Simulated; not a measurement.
# How the atoms sit in ScCu₂

ScCu₂ in the tetragonal space group I4/mmm, with a = 3.252 Å and c = 8.238 Å. Cell and atoms were relaxed with PBEsol.

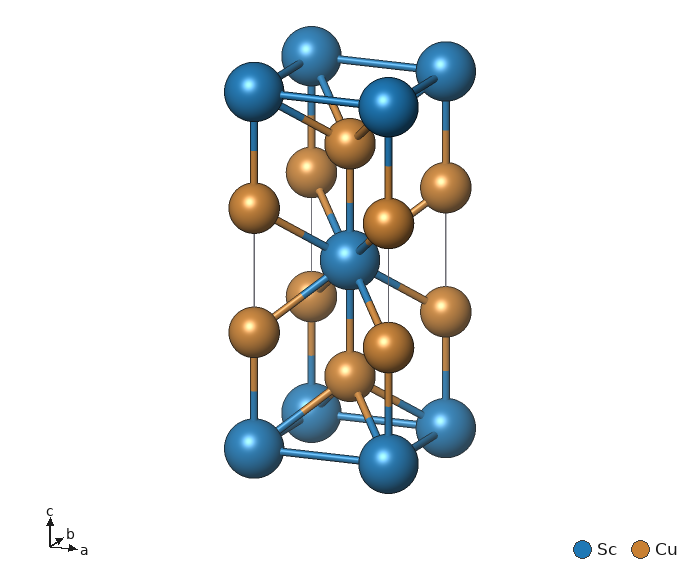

Around each Sc lie ten Cu and four Sc, ten at 2.69–2.71 Å and four at 3.25 Å. Around each Cu lie five Sc, 2.69–2.71 Å away.

The conventional cell holds 2 formula units in 87.1 Å³, which makes a density of 6.56 g/cm³. The run says nothing on whether this crystal structure is the stable one.

The run (cell relaxation, PBEsol, ScCu2, 3 atoms, k-mesh 16×16×16, cutoff 420 eV) took 1.7 min on 1 thread of Arm Neoverse V1, shared host.
